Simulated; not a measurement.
# Re: a two-dimensional strain map

The task, for Re: map the energy over biaxial and axial strain.

Method: DFT r2SCAN, scalar-relativistic, plane waves, PAW.

### 1 Starting point

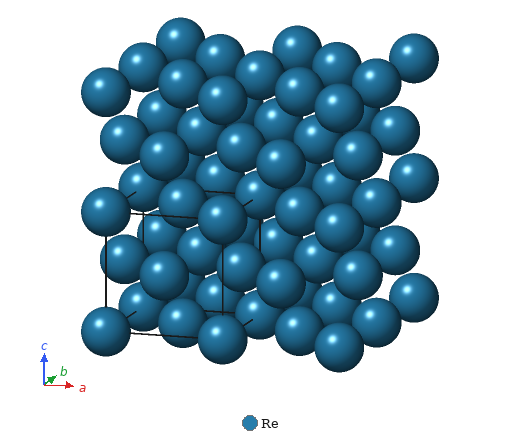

The starting structure, seen slightly off an axis (rhenium blue). 2×2×2 cells are drawn. Atoms on the faces are drawn again on the opposite ones. The cell drawn here is the conventional one.

As a file:

```cif
data_structure
_symmetry_space_group_name_H-M 'Fm-3m'
_symmetry_Int_Tables_number 225
_cell_length_a 3.9500
_cell_length_b 3.9500
_cell_length_c 3.9500
_cell_angle_alpha 90.000
_cell_angle_beta 90.000
_cell_angle_gamma 90.000
_cell_volume 61.63
loop_
_atom_site_label
_atom_site_type_symbol
_atom_site_symmetry_multiplicity
_atom_site_Wyckoff_symbol
_atom_site_fract_x
_atom_site_fract_y
_atom_site_fract_z
_atom_site_occupancy
Re1 Re 4 a 0.00000 0.00000 0.00000 1
```

No relaxation comes first: the listed cell is the starting point.

### 2 Zero of energy

Reference values: F = -10880.7236 eV; pressure -15.39 GPa; largest force 0.000 eV/Å; gap on the mesh none (metal). It was computed beforehand with the settings of the runs below.

### 3 Setting up a two-dimensional strain map

The cell is strained by p along both x and y and by q along z, with fractional coordinates fixed.

### 4 At p = -0.050, q = -0.050

Contents of input.yaml:

```yaml
crystal:
  lattice:
    - [0.0, 1.87625, 1.87625]
    - [1.87625, 0.0, 1.87625]
    - [1.87625, 1.87625, 0.0]
  atoms:
    - { symbol: Re, position: [0.0, 0.0, 0.0] }
basis:
  ecutwfc: 500
kpoints:
  mp_grid: { grid: [20, 20, 20] }
hamiltonian:
  xc: r2scan
scf:
  occupations: { method: gaussian, width: 0.15 }
output:
  forces: true
  stress: true
  eigenvalues: true
```

Command:

```sh
$ dft run input.yaml --threads 1 --pin off --max-ram 2560MiB --backend cpu --events-out ev --progress --plain --runs-dir out
```

The log of the run (excerpt; [...] marks lines left out):

```text
Warning: RAYON_NUM_THREADS=1 ignored (pool sized by the plan → 1); use --threads N
[...]
Pseudopotentials: kind: paw
Pseudopotential: Re, paw, valence charge 15, recommended cutoff 500 eV (meta_gga), Re.paw
Functional definition: r2SCAN
[...]
Crystal: 1 atoms, lattice volume = 13.210 Å³
Basis set: ecut = 500 eV, 331 PW (Γ), exchange–correlation on 80×80×80 points (64 copies of the dense FFT grid, shifted against one another)
Bands: 12, of which v1, the nominal top of the filled ones, is band 8 counted from 1 (7 counted from 0)
Symmetry: 48 space group operations
Space group: Fm-3m (ITA 225), of the structure as read, at distance tolerance 2.4e-5 Å
k-points: 256 of 8000
[...]
SCF converged after 6 iterations
Free energy (F): -10880.521369 eV
[...]
E sigma→0 (E₀):  -10880.517141 eV
Entropy (-TS):   -0.008456 eV (-8.456 meV/atom)
Fermi energy:    27.313846 eV
[...]
--- Forces (eV/Å), atoms counted from 1 ---
  atom   1  Re     0.00000000     0.00000000     0.00000000
[...]
--- Stress (GPa, compression-positive) ---
       54.057019       0.000000       0.000000
       -0.000000      54.057019      -0.000000
        0.000000      -0.000000      54.057019
  P = ⅓ Tr σ = 54.0570 GPa (540.570 kbar)
--- Band table (eV; the first three rows and the last of 256) ---
  k-point 0: bands = ["-54.7220", "-15.1231", "-15.1231", "-15.1231", "15.9064", "24.9253", "24.9253", "24.9253", "28.9035", "28.9035", "40.7190", "47.3320"]
[...]
```

Wall time 5 s (1 thread of Arm Neoverse V1, shared host); peak memory 0.35 GiB.

### 5 Point p = -0.050, q = 0.000

input.yaml: that of step 4 with these lines changed.

```diff
@@ -2,4 +2,4 @@
   lattice:
-    - [0.0, 1.87625, 1.87625]
-    - [1.87625, 0.0, 1.87625]
+    - [0.0, 1.87625, 1.975]
+    - [1.87625, 0.0, 1.975]
     - [1.87625, 1.87625, 0.0]
@@ -19 +19,5 @@
   eigenvalues: true
+  write_density: true
+  write_potential: true
+  elf: true
+  volumetric_format: npy
```

Command:

```sh
$ dft run input.yaml --threads 1 --pin off --max-ram 2560MiB --backend cpu --events-out ev --progress --plain --runs-dir out
```

The log of the run (excerpt; [...] marks lines left out):

```text
[...]
SCF converged after 6 iterations
Free energy (F): -10880.664489 eV
[...]
E sigma→0 (E₀):  -10880.660226 eV
Entropy (-TS):   -0.008525 eV (-8.525 meV/atom)
Fermi energy:    25.766217 eV
[...]
--- Forces (eV/Å), atoms counted from 1 ---
  atom   1  Re     0.00000000     0.00000000    -0.00000000
[...]
--- Stress (GPa, compression-positive) ---
       32.703478       0.000000       0.000000
        0.000000      32.703478       0.000000
        0.000000       0.000000      13.805855
  P = ⅓ Tr σ = 26.4043 GPa (264.043 kbar)
--- Band table (eV; the first three rows and the last of 641) ---
  k-point 0: bands = ["-56.2837", "-16.8208", "-16.7757", "-16.7757", "14.6952", "22.9839", "23.8588", "23.8588", "26.6042", "27.8286", "39.2627", "44.2447"]
[...]
```

It took 19 s on 1 thread of Arm Neoverse V1, shared host; peak memory 0.43 GiB.

The maps below are laid out on this run's own conventional cell (a, b, c = 2.653, 2.653, 3.950 Å).

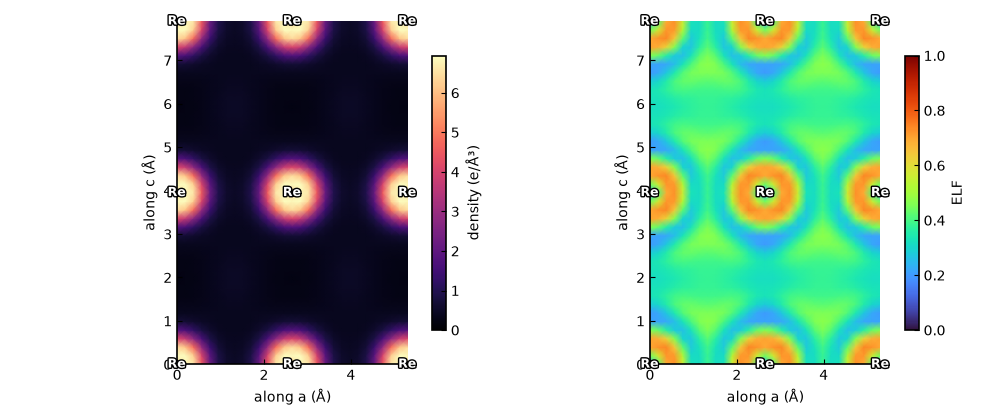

Density (left) and ELF (right) in a lattice plane of the grid's cell (edges 2.65 and 3.95 Å, at 0.000 of the third edge), which holds Re. Only atoms in the plane are labelled. Both are smooth fields of the valence electrons: close to the nuclei they are not physical.

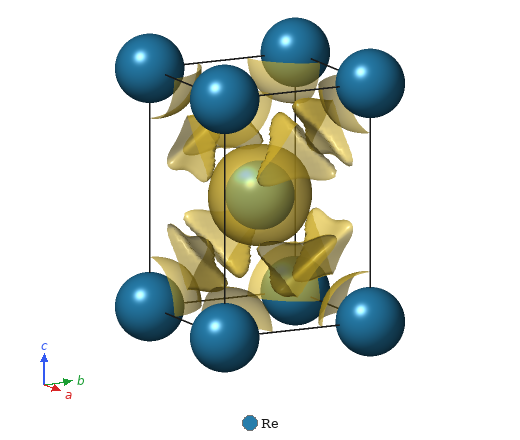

Surface of ELF = 0.41, drawn in one cell.

The highest ELF values outside the cores: 0.47 between the atoms, 1.7 Å from Re.

### 6 At p = -0.050, q = 0.050

Contents of input.yaml:

```yaml
crystal:
  lattice:
    - [0.0, 1.87625, 2.07375]
    - [1.87625, 0.0, 2.07375]
    - [1.87625, 1.87625, 0.0]
  atoms:
    - { symbol: Re, position: [0.0, 0.0, 0.0] }
basis:
  ecutwfc: 500
kpoints:
  mp_grid: { grid: [20, 20, 20] }
hamiltonian:
  xc: r2scan
scf:
  occupations: { method: gaussian, width: 0.15 }
output:
  forces: true
  stress: true
  eigenvalues: true
```

Command:

```sh
$ dft run input.yaml --threads 1 --pin off --max-ram 2560MiB --backend cpu --events-out ev --progress --plain --runs-dir out
```

The log of the run (excerpt; [...] marks lines left out):

```text
Warning: RAYON_NUM_THREADS=1 ignored (pool sized by the plan → 1); use --threads N
[...]
[... 3 set-up lines as earlier in the session ...]
[...]
Crystal: 1 atoms, lattice volume = 14.601 Å³
Basis set: ecut = 500 eV, 371 PW (Γ), exchange–correlation on 96×96×80 points (64 copies of the dense FFT grid, shifted against one another)
[...]
--- Forces (eV/Å), atoms counted from 1 ---
  atom   1  Re     0.00000000     0.00000000    -0.00000000
[...]
--- Stress (GPa, compression-positive) ---
       16.383161       0.000000       0.000000
        0.000000      16.383161       0.000000
        0.000000       0.000000     -15.860150
  P = ⅓ Tr σ = 5.6354 GPa (56.354 kbar)
--- Band table (eV; the first three rows and the last of 641) ---
  k-point 0: bands = ["-57.7045", "-18.3621", "-18.2606", "-18.2606", "13.6197", "21.2569", "22.9198", "22.9198", "24.4968", "26.7947", "38.0118", "41.6526"]
[...]
```

Run time: 15 s. Hardware: 1 thread of Arm Neoverse V1, shared host; peak memory 0.45 GiB.

### 7 At p = 0.000, q = -0.050

input.yaml: that of step 6 with these lines changed.

```diff
@@ -2,5 +2,5 @@
   lattice:
-    - [0.0, 1.87625, 2.07375]
-    - [1.87625, 0.0, 2.07375]
-    - [1.87625, 1.87625, 0.0]
+    - [0.0, 1.975, 1.87625]
+    - [1.975, 0.0, 1.87625]
+    - [1.975, 1.975, 0.0]
   atoms:
```

Command:

```sh
$ dft run input.yaml --threads 1 --pin off --max-ram 2560MiB --backend cpu --events-out ev --progress --plain --runs-dir out
```

The log of the run (excerpt; [...] marks lines left out):

```text
[...]
SCF converged after 6 iterations
Free energy (F): -10880.732819 eV
[...]
E sigma→0 (E₀):  -10880.728358 eV
Entropy (-TS):   -0.008922 eV (-8.922 meV/atom)
Fermi energy:    24.282918 eV
[...]
--- Forces (eV/Å), atoms counted from 1 ---
  atom   1  Re     0.00000000    -0.00000000    -0.00000000
[...]
--- Stress (GPa, compression-positive) ---
       -1.249617       0.000000       0.000000
        0.000000      -1.249617      -0.000000
        0.000000       0.000000      12.545250
  P = ⅓ Tr σ = 3.3487 GPa (33.487 kbar)
--- Band table (eV; the first three rows and the last of 641) ---
  k-point 0: bands = ["-57.7831", "-18.3865", "-18.3865", "-18.3695", "13.5590", "21.9795", "21.9795", "22.7648", "25.1121", "26.1441", "37.8108", "43.1563"]
[...]
```

Wall time 20 s (1 thread of Arm Neoverse V1, shared host); peak memory 0.44 GiB.

### 8 p = 0.000, q = 0.050

input.yaml: that of step 7 with these lines changed.

```diff
@@ -2,4 +2,4 @@
   lattice:
-    - [0.0, 1.975, 1.87625]
-    - [1.975, 0.0, 1.87625]
+    - [0.0, 1.975, 2.07375]
+    - [1.975, 0.0, 2.07375]
     - [1.975, 1.975, 0.0]
```

Command:

```sh
$ dft run input.yaml --threads 1 --pin off --max-ram 2560MiB --backend cpu --events-out ev --progress --plain --runs-dir out
```

The log of the run (excerpt; [...] marks lines left out):

```text
[...]
SCF converged after 6 iterations
Free energy (F): -10880.595083 eV
[...]
E sigma→0 (E₀):  -10880.590200 eV
Entropy (-TS):   -0.009765 eV (-9.765 meV/atom)
Fermi energy:    21.586062 eV
[...]
--- Forces (eV/Å), atoms counted from 1 ---
  atom   1  Re     0.00000000     0.00000000    -0.00000000
[...]
--- Stress (GPa, compression-positive) ---
      -24.683513       0.000000       0.000000
        0.000000     -24.683513       0.000000
        0.000000       0.000000     -37.233068
  P = ⅓ Tr σ = -28.8667 GPa (-288.667 kbar)
--- Band table (eV; the first three rows and the last of 641) ---
  k-point 0: bands = ["-60.5383", "-21.2947", "-21.2600", "-21.2600", "11.5434", "19.3294", "20.0371", "20.0371", "22.2742", "23.2113", "35.1171", "39.5591"]
[...]
```

It took 16 s on 1 thread of Arm Neoverse V1, shared host; peak memory 0.47 GiB.

### 9 p = 0.050, q = -0.050

input.yaml: that of step 8 with these lines changed.

```diff
@@ -2,5 +2,5 @@
   lattice:
-    - [0.0, 1.975, 2.07375]
-    - [1.975, 0.0, 2.07375]
-    - [1.975, 1.975, 0.0]
+    - [0.0, 2.07375, 1.87625]
+    - [2.07375, 0.0, 1.87625]
+    - [2.07375, 2.07375, 0.0]
   atoms:
```

Command:

```sh
$ dft run input.yaml --threads 1 --pin off --max-ram 2560MiB --backend cpu --events-out ev --progress --plain --runs-dir out
```

The log of the run (excerpt; [...] marks lines left out):

```text
[...]
SCF converged after 6 iterations
Free energy (F): -10880.556939 eV
[...]
E sigma→0 (E₀):  -10880.551668 eV
Entropy (-TS):   -0.010542 eV (-10.542 meV/atom)
Fermi energy:    21.689602 eV
[...]
--- Forces (eV/Å), atoms counted from 1 ---
  atom   1  Re     0.00000000     0.00000000     0.00000000
[...]
--- Stress (GPa, compression-positive) ---
      -33.019478       0.000000       0.000000
        0.000000     -33.019478      -0.000000
        0.000000      -0.000000     -16.686203
  P = ⅓ Tr σ = -27.5751 GPa (-275.751 kbar)
--- Band table (eV; the first three rows and the last of 641) ---
  k-point 0: bands = ["-60.4671", "-21.1999", "-21.1999", "-21.1906", "11.5932", "19.4754", "19.4754", "20.8177", "21.8990", "23.5520", "35.3223", "39.5711"]
[...]
```

Wall time 16 s (1 thread of Arm Neoverse V1, shared host); peak memory 0.47 GiB.

### 10 At p = 0.050, q = 0.000

input.yaml: that of step 9 with these lines changed.

```diff
@@ -2,4 +2,4 @@
   lattice:
-    - [0.0, 2.07375, 1.87625]
-    - [2.07375, 0.0, 1.87625]
+    - [0.0, 2.07375, 1.975]
+    - [2.07375, 0.0, 1.975]
     - [2.07375, 2.07375, 0.0]
```

Command:

```sh
$ dft run input.yaml --threads 1 --pin off --max-ram 2560MiB --backend cpu --events-out ev --progress --plain --runs-dir out
```

The log of the run (excerpt; [...] marks lines left out):

```text
[...]
SCF converged after 6 iterations
Free energy (F): -10880.423201 eV
[...]
E sigma→0 (E₀):  -10880.418054 eV
Entropy (-TS):   -0.010293 eV (-10.293 meV/atom)
Fermi energy:    20.346243 eV
[...]
--- Forces (eV/Å), atoms counted from 1 ---
  atom   1  Re     0.00000000    -0.00000000    -0.00000000
[...]
--- Stress (GPa, compression-positive) ---
      -42.594144       0.000000      -0.000000
        0.000000     -42.594144      -0.000000
       -0.000000      -0.000000     -33.554373
  P = ⅓ Tr σ = -39.5809 GPa (-395.809 kbar)
--- Band table (eV; the first three rows and the last of 641) ---
  k-point 0: bands = ["-61.8062", "-22.5946", "-22.5946", "-22.5811", "10.6467", "18.4691", "18.4691", "19.1071", "21.0178", "21.8162", "33.8766", "38.5831"]
[...]
```

Wall time 16 s (1 thread of Arm Neoverse V1, shared host); peak memory 0.47 GiB.

### 11 At p = 0.050, q = 0.050

input.yaml: that of step 10 with these lines changed.

```diff
@@ -2,4 +2,4 @@
   lattice:
-    - [0.0, 2.07375, 1.975]
-    - [2.07375, 0.0, 1.975]
+    - [0.0, 2.07375, 2.07375]
+    - [2.07375, 0.0, 2.07375]
     - [2.07375, 2.07375, 0.0]
```

Command:

```sh
$ dft run input.yaml --threads 1 --pin off --max-ram 2560MiB --backend cpu --events-out ev --progress --plain --runs-dir out
```

The log of the run (excerpt; [...] marks lines left out):

```text
[...]
SCF converged after 6 iterations
Free energy (F): -10880.205797 eV
[...]
E sigma→0 (E₀):  -10880.200540 eV
Entropy (-TS):   -0.010514 eV (-10.514 meV/atom)
Fermi energy:    19.152454 eV
[...]
--- Forces (eV/Å), atoms counted from 1 ---
  atom   1  Re    -0.00000000     0.00000000     0.00000000
[...]
--- Stress (GPa, compression-positive) ---
      -47.869490      -0.000000       0.000000
       -0.000000     -47.869490      -0.000000
       -0.000000       0.000000     -47.869490
  P = ⅓ Tr σ = -47.8695 GPa (-478.695 kbar)
--- Band table (eV; the first three rows and the last of 256) ---
  k-point 0: bands = ["-63.0212", "-23.8482", "-23.8482", "-23.8482", "9.8015", "17.5899", "17.5899", "17.5899", "20.1726", "20.1726", "32.6376", "37.6336"]
[...]
```

Run time: 7.6 s. Hardware: 1 thread of Arm Neoverse V1, shared host; peak memory 0.39 GiB.

### 12 At p = -0.050, q = -0.025

input.yaml: that of step 11 with these lines changed.

```diff
@@ -2,5 +2,5 @@
   lattice:
-    - [0.0, 2.07375, 2.07375]
-    - [2.07375, 0.0, 2.07375]
-    - [2.07375, 2.07375, 0.0]
+    - [0.0, 1.87625, 1.925625]
+    - [1.87625, 0.0, 1.925625]
+    - [1.87625, 1.87625, 0.0]
   atoms:
```

Command:

```sh
$ dft run input.yaml --threads 1 --pin off --max-ram 2560MiB --backend cpu --events-out ev --progress --plain --runs-dir out
```

The log of the run (excerpt; [...] marks lines left out):

```text
Warning: RAYON_NUM_THREADS=1 ignored (pool sized by the plan → 1); use --threads N
[...]
[... 3 set-up lines as earlier in the session ...]
[...]
Crystal: 1 atoms, lattice volume = 13.558 Å³
Basis set: ecut = 500 eV, 331 PW (Γ), exchange–correlation on 80×80×80 points (64 copies of the dense FFT grid, shifted against one another)
[...]
--- Forces (eV/Å), atoms counted from 1 ---
  atom   1  Re    -0.00000000     0.00000000    -0.00000000
[...]
--- Stress (GPa, compression-positive) ---
       42.593735       0.000000       0.000000
        0.000000      42.593735       0.000000
        0.000000       0.000000      32.497659
  P = ⅓ Tr σ = 39.2284 GPa (392.284 kbar)
--- Band table (eV; the first three rows and the last of 641) ---
  k-point 0: bands = ["-55.5199", "-15.9910", "-15.9708", "-15.9708", "15.2825", "23.9257", "24.3747", "24.3747", "27.7316", "28.3620", "39.9622", "45.7181"]
[...]
```

It took 13 s on 1 thread of Arm Neoverse V1, shared host; peak memory 0.42 GiB.

### 13 p = -0.050, q = 0.025

input.yaml: that of step 12 with these lines changed.

```diff
@@ -2,4 +2,4 @@
   lattice:
-    - [0.0, 1.87625, 1.925625]
-    - [1.87625, 0.0, 1.925625]
+    - [0.0, 1.87625, 2.024375]
+    - [1.87625, 0.0, 2.024375]
     - [1.87625, 1.87625, 0.0]
```

Command:

```sh
$ dft run input.yaml --threads 1 --pin off --max-ram 2560MiB --backend cpu --events-out ev --progress --plain --runs-dir out
```

The log of the run (excerpt; [...] marks lines left out):

```text
Warning: RAYON_NUM_THREADS=1 ignored (pool sized by the plan → 1); use --threads N
[...]
[... 3 set-up lines as earlier in the session ...]
[...]
Crystal: 1 atoms, lattice volume = 14.253 Å³
Basis set: ecut = 500 eV, 347 PW (Γ), exchange–correlation on 96×96×80 points (64 copies of the dense FFT grid, shifted against one another)
[...]
--- Forces (eV/Å), atoms counted from 1 ---
  atom   1  Re     0.00000000     0.00000000     0.00000000
[...]
--- Stress (GPa, compression-positive) ---
       24.201280       0.000000       0.000000
        0.000000      24.201280       0.000000
        0.000000       0.000000      -2.891547
  P = ⅓ Tr σ = 15.1703 GPa (151.703 kbar)
--- Band table (eV; the first three rows and the last of 641) ---
  k-point 0: bands = ["-57.0091", "-17.6100", "-17.5355", "-17.5355", "14.1421", "22.0976", "23.3754", "23.3754", "25.5257", "27.3078", "38.6141", "42.8948"]
[...]
```

Wall time 16 s (1 thread of Arm Neoverse V1, shared host); peak memory 0.44 GiB.

### 14 p = -0.025, q = -0.050

input.yaml: that of step 13 with these lines changed.

```diff
@@ -2,5 +2,5 @@
   lattice:
-    - [0.0, 1.87625, 2.024375]
-    - [1.87625, 0.0, 2.024375]
-    - [1.87625, 1.87625, 0.0]
+    - [0.0, 1.925625, 1.87625]
+    - [1.925625, 0.0, 1.87625]
+    - [1.925625, 1.925625, 0.0]
   atoms:
```

Command:

```sh
$ dft run input.yaml --threads 1 --pin off --max-ram 2560MiB --backend cpu --events-out ev --progress --plain --runs-dir out
```

The log of the run (excerpt; [...] marks lines left out):

```text
[...]
SCF converged after 6 iterations
Free energy (F): -10880.687037 eV
[...]
E sigma→0 (E₀):  -10880.682879 eV
Entropy (-TS):   -0.008316 eV (-8.316 meV/atom)
Fermi energy:    25.742287 eV
[...]
--- Forces (eV/Å), atoms counted from 1 ---
  atom   1  Re     0.00000000     0.00000000    -0.00000000
[...]
--- Stress (GPa, compression-positive) ---
       22.764589       0.000000      -0.000000
        0.000000      22.764589      -0.000000
       -0.000000      -0.000000      31.470116
  P = ⅓ Tr σ = 25.6664 GPa (256.664 kbar)
--- Band table (eV; the first three rows and the last of 641) ---
  k-point 0: bands = ["-56.3015", "-16.8154", "-16.8154", "-16.8029", "14.6788", "23.3914", "23.3914", "23.8167", "26.9281", "27.5057", "39.2065", "45.1630"]
[...]
```

Run time: 15 s. Hardware: 1 thread of Arm Neoverse V1, shared host; peak memory 0.42 GiB.

### 15 p = -0.025, q = 0.000

input.yaml: that of step 14 with these lines changed.

```diff
@@ -2,4 +2,4 @@
   lattice:
-    - [0.0, 1.925625, 1.87625]
-    - [1.925625, 0.0, 1.87625]
+    - [0.0, 1.925625, 1.975]
+    - [1.925625, 0.0, 1.975]
     - [1.925625, 1.925625, 0.0]
```

Command:

```sh
$ dft run input.yaml --threads 1 --pin off --max-ram 2560MiB --backend cpu --events-out ev --progress --plain --runs-dir out
```

The log of the run (excerpt; [...] marks lines left out):

```text
[...]
SCF converged after 6 iterations
Free energy (F): -10880.749738 eV
[...]
E sigma→0 (E₀):  -10880.745441 eV
Entropy (-TS):   -0.008592 eV (-8.592 meV/atom)
Fermi energy:    24.260912 eV
[...]
--- Forces (eV/Å), atoms counted from 1 ---
  atom   1  Re     0.00000000     0.00000000    -0.00000000
[...]
--- Stress (GPa, compression-positive) ---
        5.441870       0.000000       0.000000
        0.000000       5.441870       0.000000
        0.000000       0.000000      -2.539462
  P = ⅓ Tr σ = 2.7814 GPa (27.814 kbar)
--- Band table (eV; the first three rows and the last of 641) ---
  k-point 0: bands = ["-57.8005", "-18.4115", "-18.3943", "-18.3943", "13.5442", "21.9380", "22.3421", "22.3421", "25.3591", "25.9092", "37.7542", "43.1554"]
[...]
```

Run time: 16 s. Hardware: 1 thread of Arm Neoverse V1, shared host; peak memory 0.45 GiB.

### 16 Point p = -0.025, q = 0.050

input.yaml: that of step 15 with these lines changed.

```diff
@@ -2,4 +2,4 @@
   lattice:
-    - [0.0, 1.925625, 1.975]
-    - [1.925625, 0.0, 1.975]
+    - [0.0, 1.925625, 2.07375]
+    - [1.925625, 0.0, 2.07375]
     - [1.925625, 1.925625, 0.0]
```

Command:

```sh
$ dft run input.yaml --threads 1 --pin off --max-ram 2560MiB --backend cpu --events-out ev --progress --plain --runs-dir out
```

The log of the run (excerpt; [...] marks lines left out):

```text
[...]
SCF converged after 6 iterations
Free energy (F): -10880.675650 eV
[...]
E sigma→0 (E₀):  -10880.670618 eV
Entropy (-TS):   -0.010065 eV (-10.065 meV/atom)
Fermi energy:    22.941581 eV
[...]
--- Forces (eV/Å), atoms counted from 1 ---
  atom   1  Re     0.00000000     0.00000000     0.00000000
[...]
--- Stress (GPa, compression-positive) ---
       -6.751875       0.000000       0.000000
        0.000000      -6.751875       0.000000
        0.000000       0.000000     -28.607625
  P = ⅓ Tr σ = -14.0371 GPa (-140.371 kbar)
--- Band table (eV; the first three rows and the last of 641) ---
  k-point 0: bands = ["-59.1668", "-19.8795", "-19.8151", "-19.8151", "12.5346", "20.2689", "21.4182", "21.4182", "23.3708", "24.9287", "36.5069", "40.5780"]
[...]
```

It took 16 s on 1 thread of Arm Neoverse V1, shared host; peak memory 0.45 GiB.

### 17 Point p = 0.000, q = -0.025

input.yaml: that of step 16 with these lines changed.

```diff
@@ -2,5 +2,5 @@
   lattice:
-    - [0.0, 1.925625, 2.07375]
-    - [1.925625, 0.0, 2.07375]
-    - [1.925625, 1.925625, 0.0]
+    - [0.0, 1.975, 1.925625]
+    - [1.975, 0.0, 1.925625]
+    - [1.975, 1.975, 0.0]
   atoms:
```

Command:

```sh
$ dft run input.yaml --threads 1 --pin off --max-ram 2560MiB --backend cpu --events-out ev --progress --plain --runs-dir out
```

The log of the run (excerpt; [...] marks lines left out):

```text
[...]
SCF converged after 6 iterations
Free energy (F): -10880.745076 eV
[...]
E sigma→0 (E₀):  -10880.740664 eV
Entropy (-TS):   -0.008823 eV (-8.823 meV/atom)
Fermi energy:    23.553936 eV
[...]
--- Forces (eV/Å), atoms counted from 1 ---
  atom   1  Re     0.00000000    -0.00000000    -0.00000000
[...]
--- Stress (GPa, compression-positive) ---
       -9.097652       0.000000       0.000000
        0.000000      -9.097652       0.000000
        0.000000       0.000000      -2.155672
  P = ⅓ Tr σ = -6.7837 GPa (-67.837 kbar)
--- Band table (eV; the first three rows and the last of 641) ---
  k-point 0: bands = ["-58.5193", "-19.1611", "-19.1611", "-19.1503", "13.0105", "21.4453", "21.4453", "21.8283", "24.6241", "25.1298", "37.0573", "42.6300"]
[...]
```

Run time: 16 s. Hardware: 1 thread of Arm Neoverse V1, shared host; peak memory 0.46 GiB.

(Part 1 of 2 ends here.)
